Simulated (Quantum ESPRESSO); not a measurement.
# AlN: phonon dispersion

AlN (space group F4̄3m, No. 216), a = 4.400 Å. The plot shows phonons computed with PBE in Quantum ESPRESSO by density-functional perturbation theory on 4 × 4 × 4 wavevectors, at the computed lattice constants. The density of states beside it is slightly smoothed.

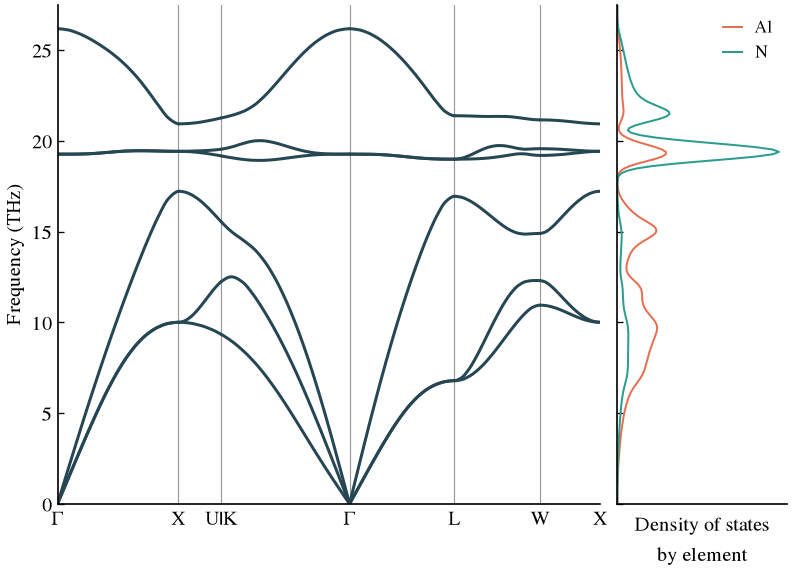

Six branches are drawn, three for each of the two atoms of the primitive cell. Between 17.22 and 18.92 THz there are no modes; this gap parts the acoustic from the optical branches on these lines. The slopes of the acoustic branches next to Γ give speeds of sound towards X of 7.0 km/s for the two transverse waves and 9.6 km/s for the longitudinal one. With these modes the heat capacity at 300 K is 62 % of the Dulong–Petit value.

```
point                         frequencies (THz)
    Γ              0.00 (3×), 19.26 (2×), 26.17
    X      10.00 (2×), 17.22, 19.42 (2×), 20.93
 U, K   9.34, 12.25, 15.54, 19.17, 19.54, 21.26
    L       6.79 (2×), 16.94, 18.99 (2×), 21.38
    W  10.95, 12.30, 14.90, 19.19, 19.56, 21.15
```

This is not the usual form of AlN, which has the space group P6₃mc.

Wall times in the study that this comes from, which may hold more runs than are used here (PBE, AlN, 2 atoms, k-mesh 12×12×12, cutoff 92 Ry), on shared hosts:

| program | run | q-mesh | hardware | wall time |
| --- | --- | --- | --- | --- |
| Quantum ESPRESSO's pw.x | SCF | – | 4 MPI ranks of Arm Neoverse V1 | 7.6 s |
| Quantum ESPRESSO's ph.x | phonons by linear response | 4×4×4 | 4 MPI ranks of Arm Neoverse V1 | 48 min |
| Quantum ESPRESSO's matdyn.x | phonon dispersion | 4×4×4 | 1 thread of Arm Neoverse V1 | 0.49 s |

Each time is that of one step. Some steps read the files of earlier runs, which need not all be listed here.

[This study's Quantum ESPRESSO runs used version 7.5.]
